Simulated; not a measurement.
**Molecular dynamics of C3H5FGe (part 1 of 3)**

C3H5FGe, SMILES C#[C][GeH]([CH3])[F], computed with UKS r2SCAN-d4/def2-SVP.

The geometry comes from this level: PBE0-D4/def2-TZVP. Figures and captions count atoms from 1; the log counts them from 0 in places.

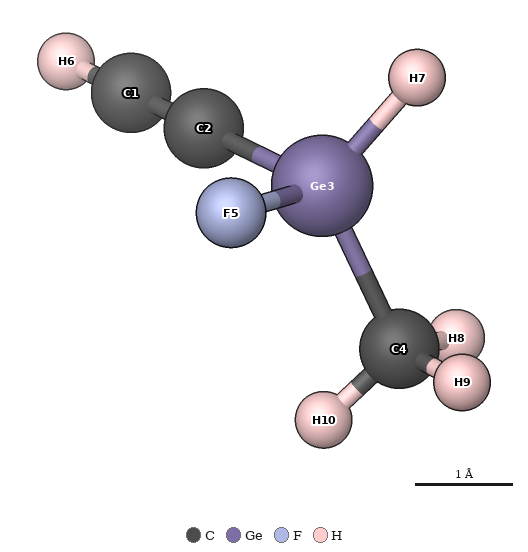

Figure 1. The input geometry (ball-and-stick view, seen at a tilt; atoms are numbered from 1 in the order of the input). Sticks mark near contacts. Bond lengths as drawn: C–C 1.21 Å, C–Ge 1.90 to 1.93 Å, C–H 1.07 to 1.09 Å, F–Ge 1.74 Å and Ge–H 1.53 Å.

Input file
```yaml
crystal:
  periodic: [false, false, false]
  atoms:
    - {symbol: C, position_ang: [-2.603621, 0.314043, -0.544707]}
    - {symbol: C, position_ang: [-1.400798, 0.265612, -0.599369]}
    - {symbol: Ge, position_ang: [0.491855, 0.136094, -0.655004]}
    - {symbol: C, position_ang: [1.211567, -0.472197, 1.030344]}
    - {symbol: F, position_ang: [1.076671, 1.758920, -0.901888]}
    - {symbol: H, position_ang: [-3.667514, 0.367682, -0.499867]}
    - {symbol: H, position_ang: [0.933218, -0.660167, -1.888885]}
    - {symbol: H, position_ang: [0.857942, -1.481671, 1.245462]}
    - {symbol: H, position_ang: [2.301015, -0.475484, 0.990471]}
    - {symbol: H, position_ang: [0.882764, 0.196068, 1.826343]}
basis:
  gaussian: {orbitals: def2-SVP}
magnetization: {spin_polarized: true, initial_magnetization: 0}
hamiltonian: {xc: {name: r2SCAN}, dispersion: d4}
md: {timestep: 2 fs, n_steps: 50, ensemble: nvt_langevin, temperature: 500, initial_velocities: maxwell_boltzmann, friction: 0.01, seed: 407}
```

Machine: 4 threads of Arm Neoverse V1, 23 GiB of memory available, shared host.

Command:
```bash
dft run in.yaml --threads 4 --pin off --events-out ev --progress --plain --max-ram 10444MiB
```

The program's output
```
Functional definition: r2SCAN
  name "r2SCAN"
  cite "Furness, Kaplan, Ning, Perdew & Sun, J. Phys. Chem. Lett. 11, 8208 (2020) doi:10.1021/acs.jpclett.0c02405"
  cite "Furness, Kaplan, Ning, Perdew & Sun, J. Phys. Chem. Lett. 11, 9248 (2020) doi:10.1021/acs.jpclett.0c03077"
  parent r2scan
  parameter k0 = 0.174
  parameter k1 = 0.065
  parameter a1 = 4.9479
  exchange = r2scan_x(k0 = k0, k1 = k1, a1 = a1)
  correlation = r2scan_c
1263 factors; their error is unknown
mean field evaluation 1: about -62401.9461 eV, gradient 4.7e1 eV
mean field evaluation 2: about -62393.4047 eV, gradient 6.5e1 eV
mean field evaluation 4: about -62411.8110 eV, gradient 6.1e0 eV
mean field evaluation 8: about -62412.0001 eV, gradient 1.4e-1 eV
mean field evaluation 16: about -62411.9375 eV, gradient 1.0e-4 eV
mean field -62411.93753856 eV, -2293.5964002114 hartree, gradient 1.1e-5 eV, S^2 0.000000; 0 other end points of the search recorded, 0 dependent functions left out
the calculation of the forces begins
reference -62411.93754957 eV, -2293.5964006161 hartree; 32, 32 occupied and 81, 81 virtual orbitals, 1263 factors
md step     0: t =     0.00 fs  T =   450.0 K  F+E_penalty+E_count = -62411.98497500 eV  E_kin = 0.581670 eV  (35 SCF iters)
these checks for a lower state are left out or cut short: starts, cluster_reference, orbital_swaps, neighbouring_geometries, increment
1263 factors; their error is unknown
mean field -62411.79190006 eV, -2293.5910480951 hartree, gradient 1.6e-5 eV, S^2 0.000000; 0 other end points of the search recorded, 0 dependent functions left out
the calculation of the forces begins
reference -62411.79191120 eV, -2293.5910485048 hartree; 32, 32 occupied and 81, 81 virtual orbitals, 1263 factors
md step     1: t =     2.00 fs  T =   310.2 K  F+E_penalty+E_count = -62411.83929121 eV  E_kin = 0.400902 eV  (36 SCF iters, 3 dispersion substeps)
[... from here on the SCF iterations and repeated set-up lines of each step are left out, up to the last step ...]
md step     2: t =     4.00 fs  T =   243.0 K  F+E_penalty+E_count = -62411.77412719 eV  E_kin = 0.314138 eV  (38 SCF iters, 3 dispersion substeps)
md step     3: t =     6.00 fs  T =   286.5 K  F+E_penalty+E_count = -62411.85789688 eV  E_kin = 0.370392 eV  (37 SCF iters, 3 dispersion substeps)
md step     4: t =     8.00 fs  T =   164.7 K  F+E_penalty+E_count = -62411.74070326 eV  E_kin = 0.212920 eV  (38 SCF iters, 3 dispersion substeps)
md step     5: t =    10.00 fs  T =   234.7 K  F+E_penalty+E_count = -62411.87569949 eV  E_kin = 0.303333 eV  (39 SCF iters, 3 dispersion substeps)
md step     6: t =    12.00 fs  T =   212.2 K  F+E_penalty+E_count = -62411.84689996 eV  E_kin = 0.274331 eV  (37 SCF iters, 3 dispersion substeps)
md step     7: t =    14.00 fs  T =   180.4 K  F+E_penalty+E_count = -62411.79290886 eV  E_kin = 0.233133 eV  (37 SCF iters, 3 dispersion substeps)
md step     8: t =    16.00 fs  T =   191.9 K  F+E_penalty+E_count = -62411.83543517 eV  E_kin = 0.247999 eV  (36 SCF iters, 3 dispersion substeps)
md step     9: t =    18.00 fs  T =   146.6 K  F+E_penalty+E_count = -62411.68894452 eV  E_kin = 0.189510 eV  (38 SCF iters, 3 dispersion substeps)
md step    10: t =    20.00 fs  T =   197.6 K  F+E_penalty+E_count = -62411.78680822 eV  E_kin = 0.255466 eV  (38 SCF iters, 3 dispersion substeps)
md step    11: t =    22.00 fs  T =   188.8 K  F+E_penalty+E_count = -62411.83217571 eV  E_kin = 0.244102 eV  (37 SCF iters, 3 dispersion substeps)
md step    12: t =    24.00 fs  T =   179.4 K  F+E_penalty+E_count = -62411.81332396 eV  E_kin = 0.231906 eV  (37 SCF iters, 3 dispersion substeps)
md step    13: t =    26.00 fs  T =   226.9 K  F+E_penalty+E_count = -62411.88470364 eV  E_kin = 0.293308 eV  (37 SCF iters, 3 dispersion substeps)
md step    14: t =    28.00 fs  T =   125.9 K  F+E_penalty+E_count = -62411.77874991 eV  E_kin = 0.162731 eV  (37 SCF iters, 3 dispersion substeps)
md step    15: t =    30.00 fs  T =   161.5 K  F+E_penalty+E_count = -62411.78009702 eV  E_kin = 0.208725 eV  (37 SCF iters, 3 dispersion substeps)
md step    16: t =    32.00 fs  T =   183.0 K  F+E_penalty+E_count = -62411.78696968 eV  E_kin = 0.236554 eV  (36 SCF iters, 3 dispersion substeps)
md step    17: t =    34.00 fs  T =   183.5 K  F+E_penalty+E_count = -62411.80118976 eV  E_kin = 0.237207 eV  (38 SCF iters, 3 dispersion substeps)
md step    18: t =    36.00 fs  T =   190.3 K  F+E_penalty+E_count = -62411.86407086 eV  E_kin = 0.245941 eV  (37 SCF iters, 3 dispersion substeps)
md step    19: t =    38.00 fs  T =   153.4 K  F+E_penalty+E_count = -62411.83235423 eV  E_kin = 0.198300 eV  (39 SCF iters, 3 dispersion substeps)
md step    20: t =    40.00 fs  T =   136.5 K  F+E_penalty+E_count = -62411.81095436 eV  E_kin = 0.176416 eV  (38 SCF iters, 3 dispersion substeps)
md step    21: t =    42.00 fs  T =   137.2 K  F+E_penalty+E_count = -62411.77317453 eV  E_kin = 0.177408 eV  (38 SCF iters, 3 dispersion substeps)
md step    22: t =    44.00 fs  T =   167.8 K  F+E_penalty+E_count = -62411.75752091 eV  E_kin = 0.216844 eV  (37 SCF iters, 3 dispersion substeps)
md step    23: t =    46.00 fs  T =   217.4 K  F+E_penalty+E_count = -62411.81674409 eV  E_kin = 0.281066 eV  (38 SCF iters, 3 dispersion substeps)
md step    24: t =    48.00 fs  T =   230.8 K  F+E_penalty+E_count = -62411.80734165 eV  E_kin = 0.298305 eV  (38 SCF iters, 3 dispersion substeps)
md step    25: t =    50.00 fs  T =   248.0 K  F+E_penalty+E_count = -62411.79449450 eV  E_kin = 0.320552 eV  (38 SCF iters, 3 dispersion substeps)
md step    26: t =    52.00 fs  T =   239.3 K  F+E_penalty+E_count = -62411.78733035 eV  E_kin = 0.309262 eV  (36 SCF iters, 3 dispersion substeps)
md step    27: t =    54.00 fs  T =   222.6 K  F+E_penalty+E_count = -62411.77730915 eV  E_kin = 0.287773 eV  (38 SCF iters, 3 dispersion substeps)
md step    28: t =    56.00 fs  T =   234.1 K  F+E_penalty+E_count = -62411.79749249 eV  E_kin = 0.302558 eV  (38 SCF iters, 3 dispersion substeps)
md step    29: t =    58.00 fs  T =   257.8 K  F+E_penalty+E_count = -62411.77220076 eV  E_kin = 0.333233 eV  (38 SCF iters, 3 dispersion substeps)
md step    30: t =    60.00 fs  T =   284.1 K  F+E_penalty+E_count = -62411.81263965 eV  E_kin = 0.367199 eV  (37 SCF iters, 3 dispersion substeps)
md step    31: t =    62.00 fs  T =   261.2 K  F+E_penalty+E_count = -62411.78519055 eV  E_kin = 0.337620 eV  (38 SCF iters, 3 dispersion substeps)
md step    32: t =    64.00 fs  T =   246.7 K  F+E_penalty+E_count = -62411.74620505 eV  E_kin = 0.318941 eV  (38 SCF iters, 3 dispersion substeps)
md step    33: t =    66.00 fs  T =   247.1 K  F+E_penalty+E_count = -62411.76804171 eV  E_kin = 0.319374 eV  (38 SCF iters, 3 dispersion substeps)
md step    34: t =    68.00 fs  T =   201.3 K  F+E_penalty+E_count = -62411.70319826 eV  E_kin = 0.260240 eV  (38 SCF iters, 3 dispersion substeps)
md step    35: t =    70.00 fs  T =   202.4 K  F+E_penalty+E_count = -62411.74215395 eV  E_kin = 0.261661 eV  (38 SCF iters, 3 dispersion substeps)
md step    36: t =    72.00 fs  T =   237.3 K  F+E_penalty+E_count = -62411.74336974 eV  E_kin = 0.306724 eV  (38 SCF iters, 3 dispersion substeps)
md step    37: t =    74.00 fs  T =   236.0 K  F+E_penalty+E_count = -62411.72451149 eV  E_kin = 0.305064 eV  (37 SCF iters, 3 dispersion substeps)
md step    38: t =    76.00 fs  T =   226.9 K  F+E_penalty+E_count = -62411.72462787 eV  E_kin = 0.293278 eV  (36 SCF iters, 3 dispersion substeps)
md step    39: t =    78.00 fs  T =   171.0 K  F+E_penalty+E_count = -62411.64486924 eV  E_kin = 0.221053 eV  (38 SCF iters, 3 dispersion substeps)
md step    40: t =    80.00 fs  T =   166.8 K  F+E_penalty+E_count = -62411.63996621 eV  E_kin = 0.215565 eV  (37 SCF iters, 3 dispersion substeps)
md step    41: t =    82.00 fs  T =   228.2 K  F+E_penalty+E_count = -62411.68611796 eV  E_kin = 0.295032 eV  (38 SCF iters, 3 dispersion substeps)
md step    42: t =    84.00 fs  T =   247.0 K  F+E_penalty+E_count = -62411.73003362 eV  E_kin = 0.319266 eV  (38 SCF iters, 3 dispersion substeps)
md step    43: t =    86.00 fs  T =   259.6 K  F+E_penalty+E_count = -62411.75698014 eV  E_kin = 0.335510 eV  (38 SCF iters, 3 dispersion substeps)
md step    44: t =    88.00 fs  T =   247.1 K  F+E_penalty+E_count = -62411.71670999 eV  E_kin = 0.319402 eV  (38 SCF iters, 3 dispersion substeps)
md step    45: t =    90.00 fs  T =   220.8 K  F+E_penalty+E_count = -62411.65475908 eV  E_kin = 0.285370 eV  (39 SCF iters, 3 dispersion substeps)
md step    46: t =    92.00 fs  T =   230.4 K  F+E_penalty+E_count = -62411.64997855 eV  E_kin = 0.297819 eV  (38 SCF iters, 3 dispersion substeps)
md step    47: t =    94.00 fs  T =   234.3 K  F+E_penalty+E_count = -62411.62777507 eV  E_kin = 0.302815 eV  (38 SCF iters, 3 dispersion substeps)
md step    48: t =    96.00 fs  T =   263.5 K  F+E_penalty+E_count = -62411.65242520 eV  E_kin = 0.340558 eV  (38 SCF iters, 3 dispersion substeps)
md step    49: t =    98.00 fs  T =   285.6 K  F+E_penalty+E_count = -62411.67224658 eV  E_kin = 0.369128 eV  (38 SCF iters, 3 dispersion substeps)
these checks for a lower state are left out or cut short: starts, cluster_reference, orbital_swaps, neighbouring_geometries, increment
1263 factors; their error is unknown
mean field -62411.51033996 eV, -2293.5807009524 hartree, gradient 1.8e-5 eV, S^2 0.000000; 0 other end points of the search recorded, 0 dependent functions left out
the calculation of the forces begins
reference -62411.51035088 eV, -2293.5807013536 hartree; 32, 32 occupied and 81, 81 virtual orbitals, 1263 factors
1263 factors; their error is unknown
mean field evaluation 416: about -62411.5737 eV, gradient 1.6e-1 eV
mean field -62411.51033996 eV, -2293.5807009524 hartree, gradient 1.8e-5 eV, S^2 0.000000; 1 other end points of the search recorded, 0 dependent functions left out
the calculation of the forces begins
reference -62411.51035088 eV, -2293.5807013536 hartree; 32, 32 occupied and 81, 81 virtual orbitals, 1263 factors
md step    50: t =   100.00 fs  T =   218.8 K  F+E_penalty+E_count = -62411.55711185 eV  E_kin = 0.282885 eV  (36 SCF iters, 3 dispersion substeps)
```

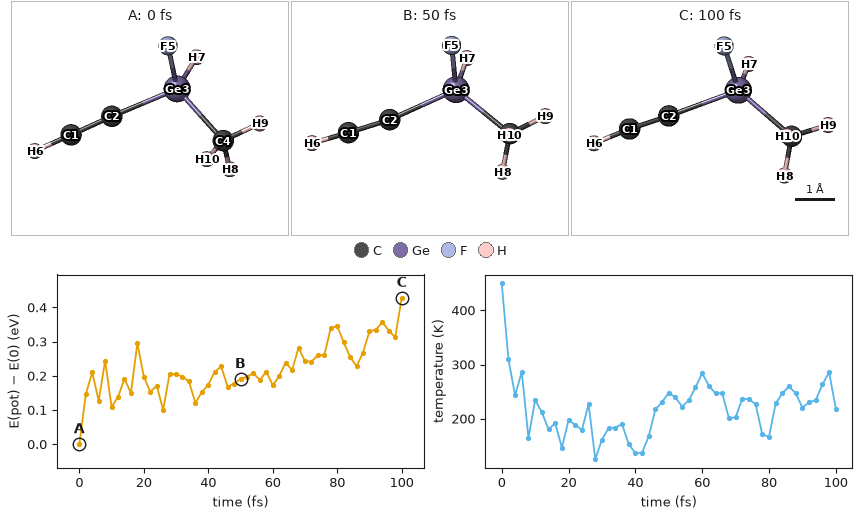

Figure 2. Frames of the molecular dynamics (ball-and-stick, seen at an oblique angle) above the curves, on which the letters mark them. The trajectory kept here has 51 frames over 100 fs. The temperature starts at 450 K, ranges from 126 to 450 K and averages 235 K over the second half. The potential energy ends 0.428 eV above its first value. After an unweighted best fit of the last frame on the first, the root-mean-square displacement is 0.40 Å, and H9 has moved furthest (0.67 Å).

```
Total energy: -62411.55712277 eV, -2293.5824201889 hartree
Atom 0 at    -2.554687     0.081583    -0.453878 Å, force    -0.151091     0.179427     0.336255 eV/Å
Atom 1 at    -1.359425     0.236619    -0.322982 Å, force     2.041392    -0.645860    -0.050790 eV/Å
Atom 2 at     0.572134     0.034825    -0.591954 Å, force    -1.816256     0.593793     0.081944 eV/Å
Atom 3 at     1.640429    -0.816905     0.766030 Å, force    -0.612845     0.081850    -0.892081 eV/Å
Atom 4 at     0.946524     1.749829    -0.711912 Å, force     0.505827    -0.447167     0.009961 eV/Å
Atom 5 at    -3.605475     0.040502    -0.405485 Å, force    -1.016470    -0.081676    -0.149871 eV/Å
Atom 6 at     0.645369    -0.629359    -1.942036 Å, force     0.295507    -0.041471    -0.547675 eV/Å
Atom 7 at     1.102448    -1.471511     1.414942 Å, force    -0.922763    -1.044461     0.278174 eV/Å
Atom 8 at     2.475073    -1.355829     0.314213 Å, force     0.416953     0.274932     0.147995 eV/Å
Atom 9 at     1.840752    -0.008166     1.421986 Å, force     1.259746     1.130634     0.786087 eV/Å
Dipole moment:     0.095593    -0.556067     0.182257 e Å
```

Trajectory as extended XYZ (Å, eV, eV/Å), 51 frames, from step=0 to step=50
```
10
Properties=species:S:1:pos:R:3:forces:R:3 step=0 time_fs=0.0 energy=-62411.98497 temperature=450.0
C    -2.6036    0.3140   -0.5447   -1.2236   0.0603   0.0591
C    -1.4008    0.2656   -0.5994    1.6226  -0.1022  -0.0575
Ge    0.4919    0.1361   -0.6550   -0.0517  -0.1077  -0.0336
C     1.2116   -0.4722    1.0303   -0.1366   0.0805  -0.2875
F     1.0767    1.7589   -0.9019    0.0613   0.1482  -0.0187
H    -3.6675    0.3677   -0.4999   -0.3886   0.0170   0.0150
H     0.9332   -0.6602   -1.8889   -0.0095   0.0004   0.0219
H     0.8579   -1.4817    1.2455   -0.0981  -0.2918   0.0727
H     2.3010   -0.4755    0.9905    0.3235  -0.0023  -0.0071
H     0.8828    0.1961    1.8263   -0.0993   0.1977   0.2358
10
Properties=species:S:1:pos:R:3:forces:R:3 step=1 time_fs=2.0 energy=-62411.83929 temperature=310.2
C    -2.6064    0.2977   -0.5553   -2.3504   0.1034   0.0660
C    -1.4129    0.2553   -0.6016    2.9426  -0.1032  -0.0745
Ge    0.4892    0.1423   -0.6515   -0.1373  -0.5268  -0.3889
C     1.2307   -0.4756    1.0174   -0.7907  -0.0354   1.7271
F     1.0881    1.7537   -0.8973    0.0610   0.3002  -0.0152
H    -3.6707    0.3491   -0.5294   -0.3919   0.0065   0.0276
H     0.9484   -0.6570   -1.9090   -0.1536   0.1956   0.3547
H     0.8270   -1.4956    1.3110    0.4264   0.8261  -0.5057
H     2.3406   -0.5330    0.9294   -0.5021   0.1548   0.2843
H     0.8714    0.2200    1.8867    0.8960  -0.9213  -1.4754
10
Properties=species:S:1:pos:R:3:forces:R:3 step=2 time_fs=4.0 energy=-62411.77413 temperature=243.0
C    -2.6151    0.2809   -0.5629   -1.2721   0.0909  -0.0031
C    -1.4125    0.2450   -0.6031    1.8656  -0.0196   0.0001
Ge    0.4863    0.1475   -0.6490   -0.0532  -0.8453  -0.4511
C     1.2465   -0.4796    1.0102   -1.0437  -0.2881   1.9983
F     1.0977    1.7472   -0.8936    0.0875   0.5018  -0.0194
H    -3.6779    0.3410   -0.5531   -0.4642  -0.0142   0.0383
H     0.9495   -0.6430   -1.9193   -0.1902   0.2222   0.4495
H     0.8116   -1.4786    1.3576    0.5394   0.8413  -0.8158
H     2.3534   -0.5868    0.8852   -0.6156   0.2881   0.4476
H     0.8860    0.2036    1.8982    1.1465  -0.7771  -1.6444
10
Properties=species:S:1:pos:R:3:forces:R:3 step=3 time_fs=6.0 energy=-62411.85790 temperature=286.5
C    -2.6269    0.2677   -0.5690    0.0278   0.0899  -0.0821
C    -1.4066    0.2334   -0.6042   -0.1911   0.0947   0.0994
Ge    0.4820    0.1520   -0.6476    0.1219  -1.0412  -0.1920
C     1.2622   -0.4826    1.0085   -1.2608  -0.5650   0.5902
F     1.1071    1.7393   -0.8890    0.1261   0.7432  -0.0305
H    -3.7028    0.3378   -0.5762    0.0745  -0.0656   0.0486
H     0.9336   -0.6153   -1.9185   -0.1128   0.0719   0.2827
H     0.8181   -1.4350    1.3749    0.1887  -0.0757  -0.7297
H     2.3341   -0.6283    0.8652    0.2847   0.2729   0.3551
H     0.9352    0.1533    1.8550    0.7411   0.4749  -0.3415
10
Properties=species:S:1:pos:R:3:forces:R:3 step=4 time_fs=8.0 energy=-62411.74070 temperature=164.7
C    -2.6343    0.2589   -0.5763    0.7735   0.0924  -0.1268
C    -1.4030    0.2213   -0.6054   -1.4341   0.1817   0.1573
Ge    0.4773    0.1552   -0.6467    0.3265  -1.0615   0.1042
C     1.2763   -0.4860    1.0066   -1.0720  -0.9438  -1.6346
F     1.1177    1.7333   -0.8843    0.1236   0.8954  -0.0295
H    -3.7180    0.3385   -0.5979    0.3913  -0.1033   0.0647
H     0.9199   -0.5849   -1.9148   -0.0261  -0.1189   0.0486
H     0.8308   -1.3992    1.3631   -0.3546  -1.1840  -0.3602
H     2.3176   -0.6569    0.8593    1.2222   0.1498   0.1329
H     0.9969    0.1175    1.8061    0.0495   2.0923   1.6434
10
Properties=species:S:1:pos:R:3:forces:R:3 step=5 time_fs=10.0 energy=-62411.87570 temperature=234.7
C    -2.6348    0.2500   -0.5842    0.9865   0.0752  -0.1241
C    -1.4039    0.2098   -0.6077   -1.4645   0.2160   0.1851
Ge    0.4729    0.1577   -0.6465    0.5074  -0.9016   0.2054
C     1.2865   -0.4921    0.9964   -0.9110  -0.0824  -0.1367
F     1.1269    1.7324   -0.8808    0.0651   0.9052  -0.0114
H    -3.7117    0.3316   -0.6130    0.1425  -0.0921   0.0640
H     0.9163   -0.5594   -1.9131    0.0174  -0.2578  -0.1255
H     0.8222   -1.4114    1.3404   -0.2170  -0.7369  -0.2564
H     2.3459   -0.6768    0.8593    0.5173   0.1763   0.0649
H     1.0511    0.1663    1.8304    0.3564   0.6981   0.1346
```

Time and hardware: the run behind this (10 atoms in its input) took 3.3 min on 4 threads of Arm Neoverse V1. The machine was shared, so the time is rough. The program was a development build.
